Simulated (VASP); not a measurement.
## Zone-centre spectra of BN

Aim: the Raman spectrum of BN from finite differences. The cell has space group P6_3/mmc. The start is a cell from a database of measured crystal structures.

Calculated with VASP 6.6.1; PBE; plane waves and PAW (N, B), in the first sound run; inputs show where later runs differ.

**Measured values to reproduce.**

“Anisotropic thermo-mechanical response of layered hexagonal boron nitride and black phosphorus: application as a simultaneous pressure and temperature sensor” (2023, arxiv:2307.07533) reports for BN, hexagonal layered, AA' stacking, by synchrotron powder XRD, Le Bail (commercial high-purity powder, 300 K): lattice constant a (a at 300 K) 2.5069 ± 0.0002 Å [300 K value from polynomial fit to temperature-dependent data]; lattice constant c (c at 300 K) 6.6706 ± 0.0007 Å [300 K value from linear fit to temperature-dependent data].

“Growth of hexagonal BN crystals by traveling-solvent floating zone” (2024, arxiv:2412.17195) reports for BN, hexagonal (h-BN), by Raman spectroscopy, 532 nm, backscattering (floating-zone grown from Fe flux, natural isotopes, sample 1, average over spots, 295 K): Raman mode (E2g interlayer shear (low-energy) mode) 51.78 ± 0.09 cm⁻¹ [average over several measured spots on a flux-grown piece with macroscale flux inclusions …]; Raman mode (E2g intralayer (high-energy) mode) 1365.46 ± 0.04 cm⁻¹ [average over several measured spots on a flux-grown piece with macroscale flux inclusions …].

The database entry behind the starting cell differs from later determinations by our own check (about 0.3 % short, minor phase), so it need not match the best structure at ambient conditions.

## (1) The structure

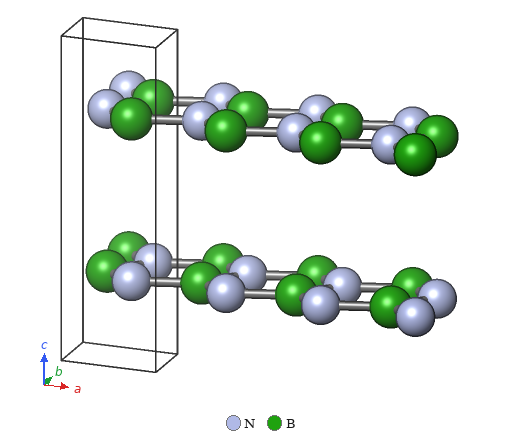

The cell as given, slightly off an axis (nitrogen light blue, boron green). 4×2×1 cells are drawn.

As a file:

```cif
data_structure
_symmetry_space_group_name_H-M 'P6_3/mmc'
_symmetry_Int_Tables_number 194
_cell_length_a 2.4982
_cell_length_b 2.4982
_cell_length_c 6.6357
_cell_angle_alpha 90.000
_cell_angle_beta 90.000
_cell_angle_gamma 120.000
_cell_volume 35.87
loop_
_atom_site_label
_atom_site_type_symbol
_atom_site_symmetry_multiplicity
_atom_site_Wyckoff_symbol
_atom_site_fract_x
_atom_site_fract_y
_atom_site_fract_z
_atom_site_occupancy
N1 N 2 d 0.66667 0.33333 0.25000 1
B1 B 2 c 0.66667 0.33333 0.75000 1
```

## (2) Relaxation

Residual forces or stress would enter what follows, so a relaxation comes first. The thresholds are tight because second derivatives come next.

Contents of INCAR:

```
SYSTEM = BN
PREC = Accurate
ENCUT = 520
EDIFF = 1E-08
NELM = 100
ISMEAR = 0
SIGMA = 0.01
LREAL = .FALSE.
ALGO = Normal
GGA = PE
NBANDS = 14
LWAVE = .FALSE.
LCHARG = .FALSE.
KPAR = 2
IBRION = 2
NSW = 60
ISIF = 3
EDIFFG = -0.001
```

Contents of POSCAR:

```
BN
1.0
    2.4982400000      0.0000000000      0.0000000000
   -1.2491200000      2.1635393048      0.0000000000
    0.0000000000      0.0000000000      6.6357000000
N B
2 2
Direct
    0.6666666667      0.3333333333      0.2500000000
    0.3333333333      0.6666666667      0.7500000000
    0.6666666667      0.3333333333      0.7500000000
    0.3333333333      0.6666666667      0.2500000000
```

Contents of KPOINTS:

```
Automatic mesh
0
Gamma
12 12 4
0 0 0
```

The projector-augmented-wave data sets are N and B (PBE family, release 64).

On the command line:

```bash
mpirun -np 2 vasp_std
```

Output:

```text
[banner, memory and clock lines left out]
running    2 mpi-ranks, on    1 nodes
 distrk:  each k-point on    1 cores,    2 groups
 distr:  one band on    1 cores,    1 groups

 POSCAR found type information on POSCAR N B
 POSCAR found :  2 types and       4 ions
 LDA part: xc-table for (Slater+PW92), standard interpolation
 POSCAR, INCAR and KPOINTS ok, starting setup
 FFT: planning ... GRIDC
 FFT: planning ... GRID_SOFT
 FFT: planning ... GRID
 WAVECAR not read
 entering main loop
       N       E                     dE             d eps       ncg     rms          rms(c)
DAV:   1     0.583393410040E+02    0.58339E+02   -0.82327E+03  1596   0.106E+03
DAV:   2    -0.344936323202E+02   -0.92833E+02   -0.83706E+02  2152   0.242E+02
DAV:   3    -0.387175059297E+02   -0.42239E+01   -0.41999E+01  2082   0.539E+01
DAV:   4    -0.387525559237E+02   -0.35050E-01   -0.35031E-01  1872   0.534E+00
DAV:   5    -0.387529726023E+02   -0.41668E-03   -0.41660E-03  2094   0.558E-01    0.113E+01
DAV:   6    -0.355113003872E+02    0.32417E+01   -0.63755E+00  1968   0.200E+01    0.511E+00
DAV:   7    -0.352205557074E+02    0.29074E+00   -0.54460E-01  2010   0.598E+00    0.316E+00
DAV:   8    -0.351434660838E+02    0.77090E-01   -0.26436E-01  1878   0.364E+00    0.442E-01
DAV:   9    -0.351395111300E+02    0.39550E-02   -0.14969E-02  1812   0.102E+00    0.193E-01
DAV:  10    -0.351404269773E+02   -0.91585E-03   -0.12376E-03  1788   0.290E-01    0.341E-02
DAV:  11    -0.351405324038E+02   -0.10543E-03   -0.11637E-04  1986   0.931E-02    0.246E-02
DAV:  12    -0.351405394501E+02   -0.70463E-05   -0.28340E-05  1710   0.416E-02    0.360E-03
DAV:  13    -0.351405395828E+02   -0.13271E-06   -0.99973E-07  2142   0.792E-03    0.919E-04
DAV:  14    -0.351405396880E+02   -0.10516E-06   -0.16355E-07  1680   0.305E-03    0.251E-04
DAV:  15    -0.351405396887E+02   -0.70099E-09   -0.32267E-09  1662   0.481E-04
   1 F= -.35140540E+02 E0= -.35140540E+02  d E =-.351405E+02
 curvature:   0.00 expect dE= 0.000E+00 dE for cont linesearch  0.000E+00
 trial: gam= 0.00000 g(F)=  0.141E-46 g(S)=  0.546E-01 ort = 0.000E+00 (trialstep = 0.100E+01)
 search vector abs. value=  0.546E-01
 bond charge predicted
       N       E                     dE             d eps       ncg     rms          rms(c)
DAV:   1    -0.351796387269E+02   -0.39099E-01   -0.15465E+00  1836   0.117E+01    0.173E+00
DAV:   2    -0.351258572117E+02    0.53782E-01   -0.11814E-01  1884   0.298E+00    0.527E-01
DAV:   3    -0.351241397188E+02    0.17175E-02   -0.12836E-02  1884   0.867E-01    0.193E-01
DAV:   4    -0.351235528379E+02    0.58688E-03   -0.74196E-04  1926   0.244E-01    0.966E-02
DAV:   5    -0.351234162321E+02    0.13661E-03   -0.18041E-04  1890   0.108E-01    0.365E-02
DAV:   6    -0.351234104840E+02    0.57481E-05   -0.16504E-05  2046   0.371E-02    0.449E-03
DAV:   7    -0.351234105955E+02   -0.11156E-06   -0.89794E-07  1800   0.799E-03    0.107E-03
DAV:   8    -0.351234105848E+02    0.10727E-07   -0.35722E-08  1884   0.167E-03    0.993E-04
DAV:   9    -0.351234106134E+02   -0.28655E-07   -0.52188E-09   990   0.614E-04    0.298E-04
DAV:  10    -0.351234106221E+02   -0.86147E-08   -0.11141E-09   882   0.329E-04
   2 F= -.35123411E+02 E0= -.35123411E+02  d E =0.171291E-01
[... from here on, the cycles between the ionic steps are left out ...]
   3 F= -.35150648E+02 E0= -.35150648E+02  d E =-.101085E-01
   4 F= -.35154836E+02 E0= -.35154836E+02  d E =-.418827E-02
   5 F= -.35165130E+02 E0= -.35165130E+02  d E =-.144820E-01
   6 F= -.35176479E+02 E0= -.35176479E+02  d E =-.258311E-01
   7 F= -.35177725E+02 E0= -.35177725E+02  d E =-.270766E-01
   8 F= -.35177727E+02 E0= -.35177727E+02  d E =-.270785E-01
   9 F= -.35177035E+02 E0= -.35177035E+02  d E =0.691420E-03
  10 F= -.35177740E+02 E0= -.35177740E+02  d E =-.129473E-04
  11 F= -.35177740E+02 E0= -.35177740E+02  d E =-.129430E-04
  12 F= -.35177741E+02 E0= -.35177741E+02  d E =-.819160E-06
 ZBRENT: can't locate minimum, use default step
 trial-energy change:   -0.000001  1 .order   -0.000001   -0.000001   -0.000001
 step:   9.5932(harm= 10.3886)  dis= 0.00000  next Energy=   -35.177742 (dE=-0.196E-05)
 bond charge predicted
       N       E                     dE             d eps       ncg     rms          rms(c)
DAV:   1    -0.351777838518E+02   -0.43326E-04   -0.12685E-03  1614   0.279E-01    0.309E-02
DAV:   2    -0.351777503653E+02    0.33487E-04   -0.43260E-05  1758   0.553E-02    0.131E-02
DAV:   3    -0.351777427498E+02    0.76155E-05   -0.13847E-05  1974   0.267E-02    0.491E-03
DAV:   4    -0.351777418224E+02    0.92742E-06   -0.17280E-06  1956   0.108E-02    0.170E-03
DAV:   5    -0.351777417208E+02    0.10157E-06   -0.35242E-07  1956   0.458E-03    0.989E-04
DAV:   6    -0.351777417021E+02    0.18712E-07   -0.36701E-08  1752   0.177E-03    0.910E-05
DAV:   7    -0.351777417020E+02    0.10141E-09   -0.14218E-09  1020   0.344E-04
  13 F= -.35177742E+02 E0= -.35177742E+02  d E =-.200288E-05
 curvature:  -5.35 expect dE=-0.731E-07 dE for cont linesearch -0.154E-07
 trial: gam=-0.01487 g(F)=  0.168E-46 g(S)=  0.137E-07 ort = 0.336E-07 (trialstep = 0.384E+01)
 search vector abs. value=  0.128E-07
 reached required accuracy - stopping structural energy minimisation
```

It took 1.9 min on 2 MPI ranks of AMD EPYC 7R13 (Zen 3), shared host; peak memory 0.26 GiB; 3.4 min of CPU time.

Lines that name or quote the potential files are left out of all logs, and their timing lines are given in words.

From OUTCAR (step 2):

```text
ion  position               nearest neighbor table
   1  0.667  0.333  0.250-   4 1.44   4 1.44   4 1.44
   2  0.333  0.667  0.750-   3 1.44   3 1.44   3 1.44
   3  0.667  0.333  0.750-   2 1.44   2 1.44   2 1.44
   4  0.333  0.667  0.250-   1 1.44   1 1.44   1 1.44

  LATTYP: Found a hexagonal cell.
 ALAT       =     2.4982400000
 C/A-ratio  =     2.6561499296

 Subroutine GETGRP returns: Found 24 space group operations
 (whereof 12 operations were pure point group operations)

The static configuration has the point symmetry D_3d.
 The point group associated with its full space group is D_6h.

 Found     57 irreducible k-points:

   k-points           NKPTS =     57   k-points in BZ     NKDIM =     57   number of bands    NBANDS=     14

   dimension x,y,z NGX =    20 NGY =   20 NGZ =   50
   dimension x,y,z NGXF=    40 NGYF=   40 NGZF=  100

   ENCUT  =  520.0 eV  38.22 Ry    6.18 a.u.   4.65  4.65 12.34*2*pi/ulx,y,z

   NELECT =      16.0000    total number of electrons

 k-points in reciprocal lattice and weights: Automatic mesh
   0.00000000  0.00000000  0.00000000       0.002
   0.08333333 -0.00000000  0.00000000       0.010
   0.16666667  0.00000000  0.00000000       0.010
   0.25000000  0.00000000  0.00000000       0.010
   0.33333333  0.00000000  0.00000000       0.010
   0.41666667  0.00000000  0.00000000       0.010
   0.50000000  0.00000000  0.00000000       0.005
   0.08333333  0.08333333  0.00000000       0.010
   0.16666667  0.08333333  0.00000000       0.021
[...]
0.33333333  0.25000000  0.50000000       0.021
   0.33333333  0.33333333  0.50000000       0.003

 average (electrostatic) potential at core
       1 -65.6487       2 -65.6487       3 -29.7559       4 -29.7559

 E-fermi :   1.6048

 k-point     1 :       0.0000    0.0000    0.0000
  band No.  band energies     occupation
    ...
      4      -2.9283      2.00000
      5       0.2073      2.00000
      6       0.2073      2.00000
      7       0.2219      2.00000
      8       0.2219      2.00000
      9       6.3591      0.00000
     10      10.8030      0.00000
     11      13.0436      0.00000
     12      13.0436      0.00000
     13      13.1021      0.00000
    ...

 k-point     2 :       0.0833   -0.0000    0.0000
  band No.  band energies     occupation
    ...
      4      -2.7584      2.00000
      5      -0.3474      2.00000
      6      -0.3385      2.00000
      7      -0.0493      2.00000
      8      -0.0327      2.00000
      9       6.6036      0.00000
     10      10.8022      0.00000
     11      12.7815      0.00000
     12      13.0049      0.00000
     13      13.6025      0.00000
    ...

 k-point     3 :       0.1667    0.0000    0.0000
  band No.  band energies     occupation
    ...
      4      -2.2579      2.00000
      5      -1.7529      2.00000
      6      -1.7423      2.00000
      7      -0.6737      2.00000
      8      -0.6535      2.00000
      9       7.2579      0.00000
     10      10.6634      0.00000
     11      12.3995      0.00000
     12      12.5807      0.00000
     13      12.8657      0.00000
    ...

  Total        0.0006624      0.0006624      0.0005048      0.0000000      0.0000000      0.0000000
  in kB        0.0267358      0.0267358      0.0203766      0.0000000      0.0000000      0.0000000
  external PRESSURE =       0.0246160 kB  Pullay stress =       0.0000000 kB

  energy-cutoff  :      520.00
  volume of cell :       39.69
      direct lattice vectors                 reciprocal lattice vectors
     2.512601422 -0.000000000  0.000000000     0.397993884  0.229781876  0.000000000
    -1.256300711  2.175976661 -0.000000000     0.000000000  0.459563753  0.000000000
    -0.000000000 -0.000000000  7.260137675    -0.000000000  0.000000000  0.137738435

 POSITION                                       TOTAL-FORCE (eV/Angst)
 -----------------------------------------------------------------------------------
      1.25630      0.72533      1.81503        -0.000000      0.000000      0.000000
     -0.00000      1.45065      5.44510         0.000000     -0.000000      0.000000
      1.25630      0.72533      5.44510         0.000000      0.000000     -0.000000
     -0.00000      1.45065      1.81503         0.000000     -0.000000      0.000000
 -----------------------------------------------------------------------------------
    total drift:                                0.000000     -0.000000      0.000000

  FREE ENERGIE OF THE ION-ELECTRON SYSTEM (eV)
  ---------------------------------------------------
  free  energy   TOTEN  =       -35.1777417020 eV

  energy  without entropy=      -35.1777417020  energy(sigma->0) =      -35.17774170

 reached required accuracy - stopping structural energy minimisation

[... 3 further parts left out ...]
```

CONTCAR:

```
BN
   1.00000000000000
     2.5126014220186952   -0.0000000000000000    0.0000000000000000
    -1.2563007110093476    2.1759766611034879   -0.0000000000000000
    -0.0000000000000000   -0.0000000000000000    7.2601376747181359
  N               B
     2     2
Direct
     0.6666666667000030    0.3333333332999970    0.2500000000000000
     0.3333333332999970    0.6666666667000030    0.7500000000000000
     0.6666666667000030    0.3333333332999970    0.7500000000000000
     0.3333333332999970    0.6666666667000030    0.2500000000000000
```

After so large a change of volume the plane waves of the start cell no longer fit, so the final stress carries a basis-set error. The run keeps the 24 symmetry operations of its start, so it cannot find a distortion of lower symmetry.

Step by step:

| step | energy less that of the first step (eV) | largest force (eV/Å) | pressure (GPa) | volume (Å³) |
| --- | --- | --- | --- | --- |
| 1 | 0.0000 | 0.0000 | 5.22 | 35.87 |
| 2 | 0.0171 | 0.0000 | -6.74 | 37.40 |
| 3 | -0.0101 | 0.0000 | 0.46 | 36.44 |
| 4 | -0.0143 | 0.0000 | 0.41 | 36.70 |
| 5 | -0.0246 | 0.0000 | 0.26 | 37.47 |
| 6 | -0.0359 | 0.0000 | -0.01 | 39.01 |
| 7 | -0.0372 | 0.0000 | -0.16 | 39.75 |
| 8 | -0.0372 | 0.0000 | -0.14 | 39.69 |
| 9 | -0.0365 | 0.0000 | 1.14 | 39.51 |
| 10 | -0.0372 | 0.0000 | 0.01 | 39.67 |
| 11 | -0.0372 | 0.0000 | 0.01 | 39.67 |
| 12 | -0.0372 | 0.0000 | 0.00 | 39.67 |
| 13 | -0.0372 | 0.0000 | 0.00 | 39.69 |

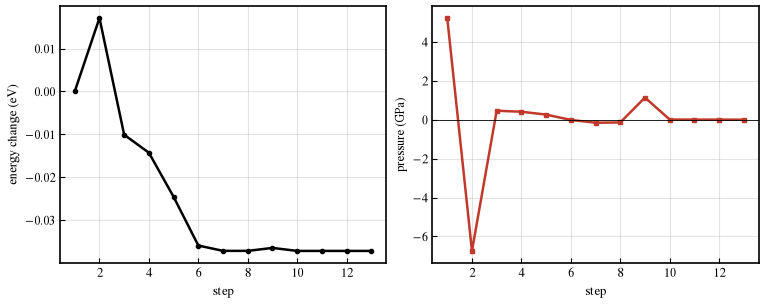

Energy and pressure along the relaxation.

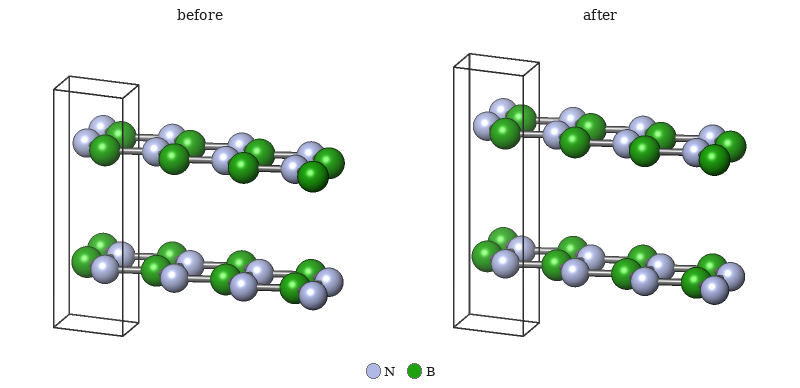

Before and after, at one scale.

| conventional cell, symmetrised | before | after | change |
| --- | --- | --- | --- |
| a (Å) | 2.498 | 2.513 | +0.6 % |
| b (Å) | 2.498 | 2.513 | +0.6 % |
| c (Å) | 6.636 | 7.260 | +9.4 % |
| volume (Å³/atom) | 8.97 | 9.92 | +10.7 % |

Final coordinates:

```xyz
4
Lattice="2.5126 0.0000 0.0000 -1.2563 2.1760 0.0000 0.0000 0.0000 7.2601" Properties=species:S:1:pos:R:3 pbc="T T T"
N     1.2563    0.7253    1.8150
N     0.0000    1.4507    5.4451
B     1.2563    0.7253    5.4451
B     0.0000    1.4507    1.8150
```

This step gave:

```yaml
free_energy_toten: -35.18 eV
fermi_energy: 1.605 eV
pressure: 0.002462 GPa
```

The forces stay under 1e-4 eV/Å, and the volume now lies +10.7 % from that of the session's start.

## (3) Relaxation

The volume changed, so the plane-wave basis no longer fits the cell; a second relaxation starts from a basis rebuilt for the new cell, with the mesh that the input shows.

INCAR is that of step 2.

Contents of POSCAR:

```
BN
1.0
    2.5126014220      0.0000000000      0.0000000000
   -1.2563007110      2.1759766611      0.0000000000
    0.0000000000      0.0000000000      7.2601376747
N B
2 2
Direct
    0.6666666667      0.3333333333      0.2500000000
    0.3333333333      0.6666666667      0.7500000000
    0.6666666667      0.3333333333      0.7500000000
    0.3333333333      0.6666666667      0.2500000000
```

KPOINTS is that of step 2.

On the command line:

```bash
mpirun -np 2 vasp_std
```

Output:

```text
[... set-up lines as in an earlier step ...]
 entering main loop
       N       E                     dE             d eps       ncg     rms          rms(c)
DAV:   1     0.568307538606E+02    0.56831E+02   -0.80429E+03  1596   0.104E+03
DAV:   2    -0.346001061943E+02   -0.91431E+02   -0.80967E+02  2228   0.235E+02
DAV:   3    -0.387534091939E+02   -0.41533E+01   -0.41218E+01  2058   0.508E+01
DAV:   4    -0.387921730754E+02   -0.38764E-01   -0.38749E-01  1950   0.540E+00
[...]
DAV:  13    -0.351876053619E+02   -0.18971E-06   -0.13891E-06  2136   0.924E-03    0.101E-03
DAV:  14    -0.351876054981E+02   -0.13613E-06   -0.21587E-07  1680   0.358E-03    0.311E-04
DAV:  15    -0.351876054985E+02   -0.45225E-09   -0.28774E-09  1638   0.492E-04
   1 F= -.35187605E+02 E0= -.35187605E+02  d E =-.351876E+02
[... from here on, the cycles between the ionic steps are left out ...]
   2 F= -.35188072E+02 E0= -.35188072E+02  d E =-.466225E-03
   3 F= -.35189086E+02 E0= -.35189086E+02  d E =-.148015E-02
   4 F= -.35189329E+02 E0= -.35189329E+02  d E =-.172349E-02
   5 F= -.35189511E+02 E0= -.35189511E+02  d E =-.190598E-02
   6 F= -.35189586E+02 E0= -.35189586E+02  d E =-.748703E-04
   7 F= -.35189807E+02 E0= -.35189807E+02  d E =-.295056E-03
   8 F= -.35190227E+02 E0= -.35190227E+02  d E =-.715477E-03
   9 F= -.35190988E+02 E0= -.35190988E+02  d E =-.147664E-02
  10 F= -.35192191E+02 E0= -.35192191E+02  d E =-.267989E-02
  11 F= -.35193303E+02 E0= -.35193303E+02  d E =-.379105E-02
  12 F= -.35193317E+02 E0= -.35193317E+02  d E =-.380575E-02
  13 F= -.35193316E+02 E0= -.35193316E+02  d E =-.380428E-02
  14 F= -.35193321E+02 E0= -.35193321E+02  d E =-.508474E-05
  15 F= -.35193322E+02 E0= -.35193322E+02  d E =-.611642E-05
  16 F= -.35193322E+02 E0= -.35193322E+02  d E =-.622685E-05
  17 F= -.35193322E+02 E0= -.35193322E+02  d E =-.622799E-05
  18 F= -.35193322E+02 E0= -.35193322E+02  d E =-.617998E-05
  19 F= -.35193322E+02 E0= -.35193322E+02  d E =-.620730E-05
  20 F= -.35193323E+02 E0= -.35193323E+02  d E =-.672671E-06
  21 F= -.35193324E+02 E0= -.35193324E+02  d E =-.158677E-05
[...]
reached required accuracy - stopping structural energy minimisation
```

Run time: 3.2 min. Hardware: 2 MPI ranks; peak memory 0.27 GiB.

Parts of OUTCAR (step 3):

```text
  Total        0.0037088      0.0037088      0.0008591      0.0000000      0.0000000      0.0000000
  in kB        0.1416958      0.1416958      0.0328234      0.0000000      0.0000000      0.0000000
  external PRESSURE =       0.1054050 kB  Pullay stress =       0.0000000 kB

 POSITION                                       TOTAL-FORCE (eV/Angst)
 -----------------------------------------------------------------------------------
      1.25636      0.72536      1.91738         0.000000     -0.000000      0.000000
     -0.00000      1.45072      5.75213        -0.000000      0.000000     -0.000000
      1.25636      0.72536      5.75213         0.000000      0.000000     -0.000000
     -0.00000      1.45072      1.91738         0.000000     -0.000000      0.000000
 -----------------------------------------------------------------------------------
    total drift:                               -0.000000      0.000000      0.000000

  FREE ENERGIE OF THE ION-ELECTRON SYSTEM (eV)
  ---------------------------------------------------
  free  energy   TOTEN  =       -35.1933235463 eV

  energy  without entropy=      -35.1933235463  energy(sigma->0) =      -35.19332355

[... 2 parts as in an earlier step ...]

[... 2 further parts left out ...]
[key lines of the parts left out:]
E-fermi :   1.3002
```

The steps of the relaxation:

| step | energy less that of the first step (eV) | largest force (eV/Å) | pressure (GPa) | volume (Å³) |
| --- | --- | --- | --- | --- |
| 1 | 0.0000 | 0.0000 | 0.34 | 39.69 |
| 2 | -0.0005 | 0.0000 | 0.13 | 39.81 |
| 3 | -0.0015 | 0.0000 | -0.49 | 40.18 |
| 4 | -0.0017 | 0.0000 | -1.69 | 40.90 |
| 5 | -0.0019 | 0.0000 | -1.24 | 40.63 |
| 6 | -0.0020 | 0.0000 | -1.23 | 40.64 |
| 7 | -0.0022 | 0.0000 | -1.19 | 40.68 |
| 8 | -0.0026 | 0.0000 | -1.12 | 40.76 |
| 9 | -0.0034 | 0.0000 | -0.98 | 40.93 |
| 10 | -0.0046 | 0.0000 | -0.70 | 41.26 |
| 11 | -0.0057 | 0.0000 | -0.15 | 41.91 |
| 12 | -0.0057 | 0.0000 | -0.08 | 42.00 |
| 13 | -0.0057 | 0.0000 | -0.11 | 41.97 |
| 14 | -0.0057 | 0.0000 | -0.06 | 41.94 |
| 15 | -0.0057 | 0.0000 | -0.03 | 41.92 |
| 16 | -0.0057 | 0.0000 | -0.02 | 41.92 |
| 17 | -0.0057 | 0.0000 | -0.02 | 41.92 |
| 18 | -0.0057 | 0.0000 | -0.03 | 41.92 |
| 19 | -0.0057 | 0.0000 | -0.03 | 41.92 |
| 20 | -0.0057 | 0.0000 | -0.02 | 41.92 |
| 21 | -0.0057 | 0.0000 | 0.01 | 41.94 |

| conventional cell, symmetrised | before | after | change |
| --- | --- | --- | --- |
| a (Å) | 2.513 | 2.513 | +0.0 % |
| b (Å) | 2.513 | 2.513 | +0.0 % |
| c (Å) | 7.260 | 7.670 | +5.6 % |
| volume (Å³/atom) | 9.92 | 10.48 | +5.6 % |

Final coordinates:

```cif
data_structure
_symmetry_space_group_name_H-M 'P 1'
_symmetry_Int_Tables_number 1
_cell_length_a 2.5127
_cell_length_b 2.5127
_cell_length_c 7.6695
_cell_angle_alpha 90.000
_cell_angle_beta 90.000
_cell_angle_gamma 120.000
_cell_volume 41.94
loop_
_atom_site_label
_atom_site_type_symbol
_atom_site_fract_x
_atom_site_fract_y
_atom_site_fract_z
_atom_site_occupancy
N1 N 0.66667 0.33333 0.25000 1
N2 N 0.33333 0.66667 0.75000 1
B3 B 0.66667 0.33333 0.75000 1
B4 B 0.33333 0.66667 0.25000 1
```

This step gave:

* free energy (TOTEN): -35.19 eV
* Fermi energy: 1.300 eV
* pressure: 0.01054 GPa

The forces stay under 1e-4 eV/Å, and the volume now lies +16.9 % from that of the session's start.

(Part 1 of 6 ends here.)

[Lines on the potential files, build, host, timing and source positions are cut from VASP's logs without a mark.]

[Logs are printed without paths, hosts, clocks, repeated set-up lines and the standing remarks that a program may print on its own settings, such as how far it seeks lower states.]

[Hosts, paths, dates, database ids (printed as entryN), source tags and the programs' standing remarks are cut or masked in the printed files.]
